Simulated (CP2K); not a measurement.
**HfBe2: 6 runs along one coordinate**

System: HfBe2 (3 atoms in the cell).
Method: Kohn-Sham DFT of a periodic cell, PBEsol, GTH-PBE with UZH-TZVP basis, no spin polarisation (CP2K 2026.2).

The 6 runs differ only in the geometry, by an even scaling of the cell at fixed fractional positions. The structure derives from a Materials Project entry.

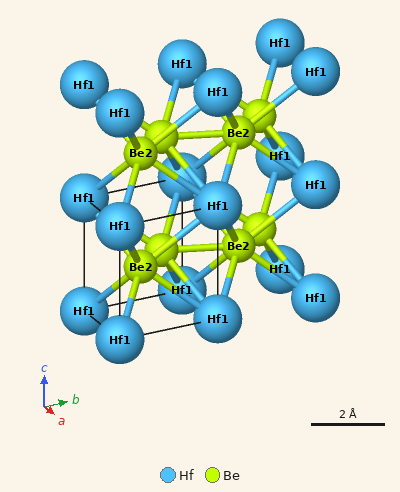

Figure 1. The structure of run 4 (ball-and-stick view of the cell of the calculation, repeated 1 × 2 × 2, seen slightly off an axis; atoms are numbered from 1 in the order of the input).

## Input of run 4
```
&GLOBAL
  PROJECT hfbe2_eos
  RUN_TYPE ENERGY_FORCE
  PRINT_LEVEL LOW
&END GLOBAL
&FORCE_EVAL
  METHOD QS
  STRESS_TENSOR ANALYTICAL
  &DFT
    BASIS_SET_FILE_NAME BASIS_MOLOPT_UZH
    POTENTIAL_FILE_NAME POTENTIAL_UZH
    WFN_RESTART_FILE_NAME previous-RESTART.kp
    &MGRID
      CUTOFF 850
      REL_CUTOFF 60
      NGRIDS 4
    &END MGRID
    &QS
      METHOD GPW
      EPS_DEFAULT 1.0E-10
    &END QS
    &KPOINTS
      SCHEME MONKHORST-PACK 8 8 8
      GAMMA_CENTERED T
      SYMMETRY T
      SYMMETRY_BACKEND SPGLIB
    &END KPOINTS
    &SCF
      SCF_GUESS RESTART
      EPS_SCF 1.0E-6
      MAX_SCF 100
      ADDED_MOS 15
      CHOLESKY OFF
      EPS_EIGVAL 1.0E-7
      &DIAGONALIZATION ON
        ALGORITHM STANDARD
      &END DIAGONALIZATION
      &MIXING ON
        METHOD BROYDEN_MIXING
        ALPHA 0.4
        BETA 1.5
        NBUFFER 8
      &END MIXING
      &SMEAR ON
        METHOD FERMI_DIRAC
        ELECTRONIC_TEMPERATURE 580.23
      &END SMEAR
    &END SCF
    &XC
      &XC_FUNCTIONAL
        &GGA_X_PBE_SOL
        &END GGA_X_PBE_SOL
        &GGA_C_PBE_SOL
        &END GGA_C_PBE_SOL
      &END XC_FUNCTIONAL
    &END XC
    &PRINT
      &KPOINTS ON
      &END KPOINTS
      &MULLIKEN ON
      &END MULLIKEN
      &MO ON
        ENERGIES T
        OCCUPATION_NUMBERS T
        &EACH
          QS_SCF 0
        &END EACH
        ADD_LAST NUMERIC
      &END MO
    &END PRINT
  &END DFT
  &SUBSYS
    &CELL
      A 3.8045318717 0.0000000000 0.0000000000
      B -1.9022659358 3.2948212504 0.0000000000
      C 0.0000000000 0.0000000000 3.1909519125
      PERIODIC XYZ
    &END CELL
    &COORD
      SCALED
      Hf  0.0000000000 0.0000000000 0.0000000000
      Be  0.6666666667 0.3333333333 0.5000000000
      Be  0.3333333333 0.6666666667 0.5000000000
    &END COORD
    &KIND Hf
      BASIS_SET TZVP-MOLOPT-PBE-GTH-q12
      POTENTIAL GTH-PBE-q12
    &END KIND
    &KIND Be
      BASIS_SET TZVP-MOLOPT-PBE-GTH-q4
      POTENTIAL GTH-PBE-q4
    &END KIND
    &PRINT
      &ATOMIC_COORDINATES ON
      &END ATOMIC_COORDINATES
      &CELL ON
      &END CELL
    &END PRINT
  &END SUBSYS
  &PRINT
    &FORCES ON
    &END FORCES
    &STRESS_TENSOR ON
    &END STRESS_TENSOR
  &END PRINT
&END FORCE_EVAL
```

Command:
```bash
OMP_NUM_THREADS=1 cp2k.psmp -i hfbe2_eos.inp -o hfbe2_eos.out
```

Lattice vectors (Å) and fractional positions of run 4:
```
   3.804532    0.000000    0.000000
  -1.902266    3.294821    0.000000
   0.000000    0.000000    3.190952
Hf  0.000000  0.000000  0.000000
Be  0.666667  0.333333  0.500000
Be  0.333333  0.666667  0.500000
```

Run 3 differs from it as follows:
```diff
-      A 3.8045318717 0.0000000000 0.0000000000
-      B -1.9022659358 3.2948212504 0.0000000000
-      C 0.0000000000 0.0000000000 3.1909519125
+      A 3.7541347870 0.0000000000 0.0000000000
+      B -1.8770673935 3.2511760948 0.0000000000
+      C 0.0000000000 0.0000000000 3.1486826717
```

## Results, with one run withheld

```csv
run,volume per atom (Å³),"free energy per atom, from the lowest run given (meV)",pressure (GPa)
1,12.287,13.74,8.06
2,12.549,3.26,4.85
3,12.810,?,?
4,13.333,0.00,−3.15
5,13.595,6.94,−5.35
6,13.856,17.34,−7.35
```

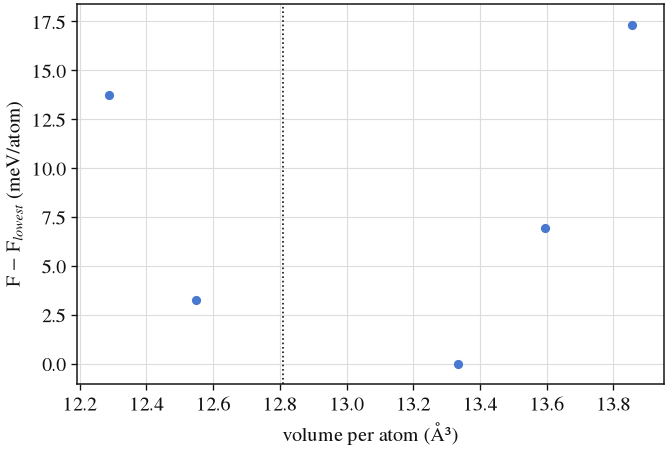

Figure 2. Free energy per atom of the runs given; the dotted line marks run 3.

What should run 3 give?

A cubic polynomial in V^(−2/3) (the Birch–Murnaghan form), fitted to the 5 runs given, misses them by at most 0.01 meV per atom. With x = V^(−2/3) − 0.17995 Å⁻², it reads F = −3.0299 − 674 x + 3.6146e+05 x² − 4.7596e+05 x³ (meV per atom). At run 3 it gives −2.22 meV per atom, and the run itself gives −2.24. The slope of the fit gives a pressure −dF/dV of 1.94 GPa there, and the run prints 1.93 GPa. The fit has its minimum at 12.999 Å³ per atom, where V d²F/dV² gives 129 GPa. Cell shape and fractional positions are held, so this is the stiffness under even scaling; the relaxed bulk modulus wasn't computed.

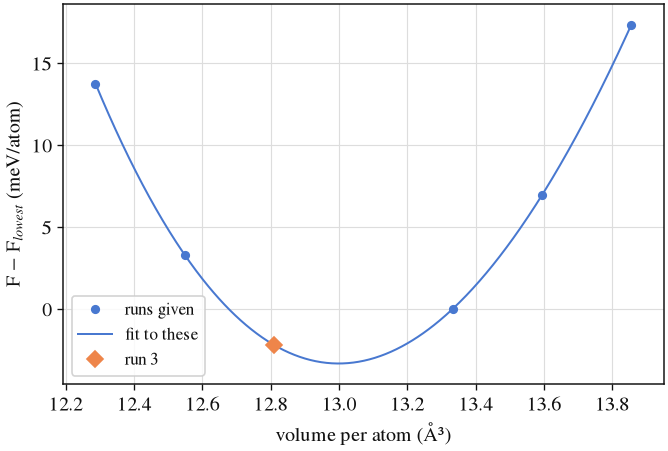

Figure 3. The fit and the withheld run.

## Some lines of the output (run 3)
```
[...]
 CELL| Volume [angstrom^3]:                                            38.430784
 CELL_REF| Volume [angstrom^3]:                                        38.430784
                        Smear method:                                FERMI_DIRAC
  Step     Update method      Time    Convergence         Total energy    Change
  Fermi energy:                                                 0.29192408147996
  Total energy:                                               -78.40394026817233
  Total energy (extrapolated to T->0):                        -78.40372234137810
 MO| E(Fermi):            0.291924 a.u.          7.943658 eV
```

Notes: Spin–orbit coupling is left out, which matters for Hf.

Run times: 6 timed runs behind this (PBEsol single point; inputs of 3 atoms) took 55 to 71 s of wall time each (median 60 s), on one thread of Arm Neoverse V1. The hosts were shared with other jobs, which can slow a run.
